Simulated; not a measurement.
# Relaxation around Se on the F site in LiF

Se on the F site in LiF, a crystal with space group Fm3̄m: charge state +1, in a supercell of 54 atoms. The atoms were relaxed with PBEsol.

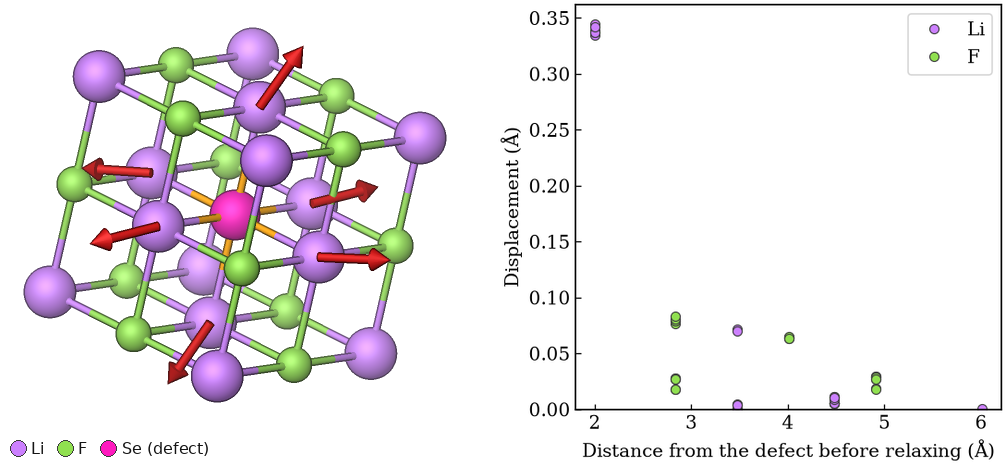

Left: the surroundings of the defect before relaxing, with arrows 4 times as long as the displacements. Right: how far each other atom moves.

The nearest neighbours of the Se atom are six Li. Their distance from it grows from 2.00 to 2.32 Å on average. The largest displacement of another atom is 0.34 Å; beyond 4.2 Å, half the shortest distance between a defect and its periodic image, no atom moves by more than 0.03 Å.

Measured cost: 52 s on 4 threads of Arm Neoverse V1, shared host (relaxation of atoms, PBEsol, Li27SeF26, 54 atoms, charge +1, k-mesh 1×1×1, cutoff 420 eV).
